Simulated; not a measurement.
# MgSe+ (doublet): the correlation ladder at distance Se1–Mg2 = 5.243 Å, cc-pVDZ

How much of the correlation energy of MgSe+ (doublet) does each wave-function method recover here?

Program: an electronic-structure code, Gaussian basis. Level of theory: cc-pVDZ, core rule «outside noble gas», up to 19 orbitals frozen. These are calculated values, not measurements.

To be run: UHF; CCSD(T) on ROHF; CCSD(T) on UHF; BCCD(T) on ROHF; CISD as a restricted active space (open shells left free, so some higher excitations enter); CCSDT(Q) on UHF; CASSCF and MRCISD+Q, 3 electrons in 3 orbitals; CASSCF and NEVPT2, 3 electrons in 3 orbitals; Full CI.

42 further runs of the same task are left out: 23 for a known fault of the program, 15 that didn't finish, 4 set aside as unsound or not needed. Runs told in other sessions of the task aren't counted.

### Step 1. The geometry

The geometry derives from a PBE0/def2-TZVP stationary point (not a proven minimum). One bond is set to the value named and the two fragments are kept rigid. No spin-orbit coupling is included. The filled d shell of Se may be among the frozen orbitals whatever the setting's name suggests.

2 atoms, charge 1, spin multiplicity 2.

Atoms are counted from 1 here; the program's logs count them from 0.

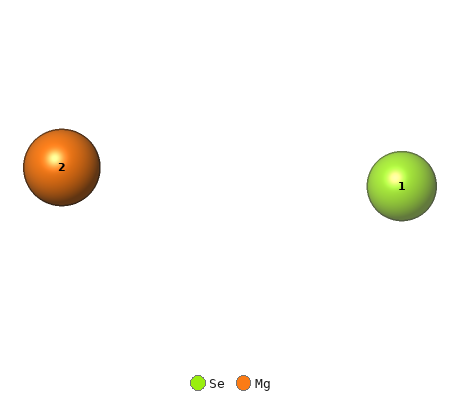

The geometry (selenium green, magnesium orange); atoms are numbered from 1 in the order of the file.

Coordinates:

```
Se    0.0000    0.0000    0.0000
Mg    0.0000    0.0000    5.2430
```

In the tables R marks a restricted open-shell determinant and U an unrestricted one; 'pair' is the active space of 3 electrons in 3 orbitals; energies count from the table's Hartree-Fock row.

### Step 2. UHF

in.yaml reads:

```yaml
crystal:
  periodic: [false, false, false]
  atoms:
    - {symbol: Se, position_ang: [0.000000, 0.000000, 0.000000]}
    - {symbol: Mg, position_ang: [0.000000, 0.000000, 5.243000]}
basis:
  gaussian: {orbitals: cc-pVDZ}
total_charge: 1
magnetization: {spin_polarized: true, initial_magnetization: 1}
hamiltonian: {xc: hf}
output: {orbitals: {seedname: orbitals}}
```

On the command line:

```sh
> dft run in.yaml --threads 1 --pin off --events-out ev --progress --plain --max-ram 2393MiB
```

Log:

```text
Functional definition: HF
  name "HF"
  cite "Fock, Z. Phys. 61, 126 (1930) doi:10.1007/BF01340294"
  parent pbe
  exchange = exact_x
  correlation = 0
490 factors; integrals over basis functions are off by at most 2.2e-4 eV
mean field evaluation 1: about -70715.9635 eV, gradient 1.8e1 eV
mean field evaluation 2: about -70715.9664 eV, gradient 1.8e1 eV
mean field evaluation 4: about -70717.3151 eV, gradient 1.2e1 eV
mean field evaluation 8: about -70719.5243 eV, gradient 1.6e1 eV
mean field evaluation 16: about -70726.4121 eV, gradient 2.6e-1 eV
mean field evaluation 32: about -70726.7911 eV, gradient 2.4e-5 eV
mean field evaluation 64: about -70726.8675 eV, gradient 1.4e-1 eV
mean field evaluation 96: about -70726.2928 eV, gradient 5.1e-1 eV
mean field evaluation 128: about -70726.7902 eV, gradient 1.3e-1 eV
mean field evaluation 160: about -70723.2390 eV, gradient 1.5e0 eV
mean field evaluation 192: about -70726.9278 eV, gradient 5.3e-2 eV
mean field -70726.92778806 eV, -2599.1666557776 hartree, gradient 2.3e-6 eV, S^2 1.757281; 7 other end points of the search recorded, 0 dependent functions left out
reference -70726.92778806 eV, -2599.1666557776 hartree; 23, 22 occupied and 22, 23 virtual orbitals, 490 factors
Total energy: -70726.92778806 eV, -2599.1666557776 hartree
```

Wall time 2.8 s (1 thread of Arm Neoverse V1, shared host).

From the report: ⟨S²⟩ of the determinant 1.757 (pure doublet: 0.75). The determinant of HF (⟨S²⟩ 1.76) is far from a pure spin state, so its energy mixes those of several spin states; that is harmless only where they are near-degenerate.

### Step 3. CCSD(T) on ROHF

in.yaml reads:

```yaml
crystal:
  periodic: [false, false, false]
  atoms:
    - {symbol: Se, position_ang: [0.000000, 0.000000, 0.000000]}
    - {symbol: Mg, position_ang: [0.000000, 0.000000, 5.243000]}
basis:
  gaussian: {orbitals: cc-pVDZ}
total_charge: 1
magnetization: {spin_polarized: false, initial_magnetization: 1}
correlation: {method: ccsd_t, electrons: outside_noble_gas}
```

Launched as before.

Log, cut to the lines that bear on the results:

```text
Functional definition: HF
  name "HF"
  cite "Fock, Z. Phys. 61, 126 (1930) doi:10.1007/BF01340294"
  parent pbe
[...]
490 factors; integrals over basis functions are off by at most 2.2e-4 eV
[...]
mean field -70724.80772219 eV, -2599.0887447942 hartree, gradient 2.5e-6 eV, S^2 0.750000; 15 other end points of the search recorded, 0 dependent functions left out
[...]
determinant -70724.80772219 eV, -2599.0887447942 hartree, with singles and doubles -70727.83042003 eV, -2599.1998268909 hartree
determinant -70724.57022311 eV, -2599.0800168638 hartree, with singles and doubles -70727.64416127 eV, -2599.1929820074 hartree
determinant -70723.48358372 eV, -2599.0400836029 hartree, with singles and doubles -70728.03583768 eV, -2599.2073758502 hartree
determinant -70723.48358372 eV, -2599.0400836029 hartree, with singles and doubles -70728.03583789 eV, -2599.2073758577 hartree
determinant -70722.88687100 eV, -2599.0181548147 hartree, with singles and doubles -70727.71439014 eV, -2599.1955628711 hartree
[...]
determinant -70723.48358372 eV, -2599.0400836029 hartree, with singles and doubles -70729.15355308 eV, -2599.2484511336 hartree
determinant -70722.88687100 eV, -2599.0181548147 hartree, with singles and doubles -70729.15710995 eV, -2599.2485818459 hartree
unrestricted determinant -70726.92778806 eV, -2599.1666557776 hartree, S^2 1.7573
19 core orbitals not correlated: weight in the atoms' cores, before any rotation towards them, 1.000 or more for the frozen orbitals, at most 0.000 for the correlated occupied ones
reference -70723.48358372 eV, -2599.0400836029 hartree; 4, 3 occupied and 22, 23 virtual orbitals, 490 factors
second order -3.83213834 eV of doubles, -0.07768706 eV of singles
cycle   1  -5.66997226 eV  change   -1.1e-6 eV  update   1.2e-6
cycle   2  -5.66996980 eV  change    2.5e-6 eV  update   1.1e-6
perturbative correction 0.00188061 eV, 0.0000691110 hartree
WARN: these amplitudes may be one of several solutions (largest doubles amplitude 0.09, level shift 5.63 eV)
WARN: in the space of 8 natural orbitals, full CI finds another state of this spin 0.259 eV below this run's state, or below the method's energy where it doesn't find this run's state
Total energy: -70729.15167291 eV, -2599.2483820387 hartree
```

Wall time 14 s (1 thread of Arm Neoverse V1, shared host).

From the report: correlation -5.6681 eV; T1 0.402; largest double amplitude 0.09. The report flags that the cluster equations may have other roots.

### Step 4. CCSD(T) on UHF

in.yaml, as its differences from that of step 3:

```diff
@@ -8,3 +8,3 @@
 total_charge: 1
-magnetization: {spin_polarized: false, initial_magnetization: 1}
+magnetization: {spin_polarized: true, initial_magnetization: 1}
 correlation: {method: ccsd_t, electrons: outside_noble_gas}
```

The command is unchanged.

Log, cut to the lines that bear on the results:

```text
Functional definition: HF
  name "HF"
  cite "Fock, Z. Phys. 61, 126 (1930) doi:10.1007/BF01340294"
  parent pbe
[...]
490 factors; integrals over basis functions are off by at most 2.2e-4 eV
[...]
mean field -70726.92778806 eV, -2599.1666557776 hartree, gradient 2.1e-6 eV, S^2 1.757281; 18 other end points of the search recorded, 0 dependent functions left out
determinant -70726.92778806 eV, -2599.1666557776 hartree, with singles and doubles -70729.30364219 eV, -2599.2539668065 hartree
determinant -70726.79112541 eV, -2599.1616335181 hartree, with singles and doubles -70729.16841704 eV, -2599.2489973738 hartree
determinant -70726.41321136 eV, -2599.1477454328 hartree, with singles and doubles -70728.86142379 eV, -2599.2377155800 hartree
determinant -70726.28372181 eV, -2599.1429867797 hartree, with singles and doubles -70728.72621510 eV, -2599.2327467523 hartree
[...]
determinant -70723.86660145 eV, -2599.0541592449 hartree, with singles and doubles -70726.59914657 eV, -2599.1545784256 hartree
determinant -70726.92778806 eV, -2599.1666557776 hartree, with singles and doubles -70729.30547167 eV, -2599.2540340386 hartree
determinant -70726.79112541 eV, -2599.1616335181 hartree, with singles and doubles -70729.16943098 eV, -2599.2490346355 hartree
determinant -70726.41321136 eV, -2599.1477454328 hartree, with singles and doubles -70728.86524486 eV, -2599.2378560018 hartree
19 core orbitals not correlated: weight in the atoms' cores, before any rotation towards them, 1.000 or more for the frozen orbitals, at most 0.000 for the correlated occupied ones
reference -70726.92778806 eV, -2599.1666557776 hartree; 4, 3 occupied and 22, 23 virtual orbitals, 490 factors
second order -1.94826939 eV of doubles, -0.00000000 eV of singles
cycle   1  -2.37768363 eV  change   -2.1e-8 eV  update   4.3e-6
perturbative correction -0.02503916 eV, -0.0009201723 hartree
Total energy: -70729.33051085 eV, -2599.2549542117 hartree
```

Wall time 13 s (1 thread of Arm Neoverse V1, shared host).

From the report: ⟨S²⟩ of the determinant 1.757 (pure doublet: 0.75); correlation -2.4027 eV; T1 0.007; largest double amplitude 0.05. The determinant of CCSD(T) (⟨S²⟩ 1.76) is far from a pure spin state, so its energy mixes those of several spin states; high orders of coupled cluster remove much of that, low ones don't.

### Step 5. BCCD(T) on ROHF

in.yaml, as its differences from that of step 4:

```diff
@@ -8,3 +8,3 @@
 total_charge: 1
-magnetization: {spin_polarized: true, initial_magnetization: 1}
-correlation: {method: ccsd_t, electrons: outside_noble_gas}
+magnetization: {spin_polarized: false, initial_magnetization: 1}
+correlation: {method: bccd_t, electrons: outside_noble_gas}
```

The command is unchanged.

Log, cut to the lines that bear on the results:

```text
Functional definition: HF
  name "HF"
  cite "Fock, Z. Phys. 61, 126 (1930) doi:10.1007/BF01340294"
  parent pbe
[...]
490 factors; integrals over basis functions are off by at most 2.2e-4 eV
[...]
mean field -70724.80772219 eV, -2599.0887447942 hartree, gradient 2.5e-6 eV, S^2 0.750000; 15 other end points of the search recorded, 0 dependent functions left out
[...]
determinant -70724.80772219 eV, -2599.0887447942 hartree, with singles and doubles -70727.83042003 eV, -2599.1998268909 hartree
determinant -70724.57022311 eV, -2599.0800168638 hartree, with singles and doubles -70727.64416127 eV, -2599.1929820074 hartree
determinant -70723.48358372 eV, -2599.0400836029 hartree, with singles and doubles -70728.03583768 eV, -2599.2073758502 hartree
determinant -70723.48358372 eV, -2599.0400836029 hartree, with singles and doubles -70728.03583789 eV, -2599.2073758577 hartree
[...]
determinant -70723.48358372 eV, -2599.0400836029 hartree, with singles and doubles -70729.15355308 eV, -2599.2484511336 hartree
determinant -70722.88687100 eV, -2599.0181548147 hartree, with singles and doubles -70729.15710995 eV, -2599.2485818459 hartree
unrestricted determinant -70726.92778806 eV, -2599.1666557776 hartree, S^2 1.7573
19 core orbitals not correlated: weight in the atoms' cores, before any rotation towards them, 1.000 or more for the frozen orbitals, at most 0.000 for the correlated occupied ones
reference -70723.48358372 eV, -2599.0400836029 hartree; 4, 3 occupied and 22, 23 virtual orbitals, 490 factors
second order -3.83213834 eV of doubles, -0.07768706 eV of singles
cycle   1  -5.99991073 eV  change   -3.3e-1 eV  update   1.1e-1
[...]
cycle  21  -5.67558152 eV  change    2.6e-6 eV  update   1.1e-6
perturbative correction -0.02459599 eV, -0.0009038861 hartree
WARN: these amplitudes may be one of several solutions (largest doubles amplitude 0.05, level shift 5.63 eV)
Total energy: -70729.18376123 eV, -2599.2495612626 hartree
```

Wall time 16 s (1 thread of Arm Neoverse V1, shared host).

From the report: correlation -5.7002 eV; largest double amplitude 0.05. The report flags that the cluster equations may have other roots.

### Step 6. CISD as a restricted active space (open shells left free, so some higher excitations enter)

in.yaml, as its differences from that of step 5:

```diff
@@ -9,2 +9,2 @@
 magnetization: {spin_polarized: false, initial_magnetization: 1}
-correlation: {method: bccd_t, electrons: outside_noble_gas}
+correlation: {active_space: {ras: {orbitals: [3, 1, 22], electrons: 7, max_holes: 2, max_particles: 2}, fixed_orbitals: true}}
```

Launched as before.

Log, cut to the lines that bear on the results:

```text
Functional definition: HF
  name "HF"
  cite "Fock, Z. Phys. 61, 126 (1930) doi:10.1007/BF01340294"
  parent pbe
[...]
490 factors; integrals over basis functions are off by at most 2.2e-4 eV
[...]
mean field -70724.80772219 eV, -2599.0887447942 hartree, gradient 2.5e-6 eV, S^2 0.750000; 13 other end points of the search recorded, 0 dependent functions left out
reference -70724.80772219 eV, -2599.0887447942 hartree; 23, 22 occupied and 22, 23 virtual orbitals, 490 factors
state -70727.96731222 eV, -2599.2048575858 hartree
Total energy: -70727.96731222 eV, -2599.2048575858 hartree
```

Wall time 3.9 s (1 thread of Arm Neoverse V1, shared host).

From the report: 2,752 determinants.

(Part 1 of 2 ends here.)
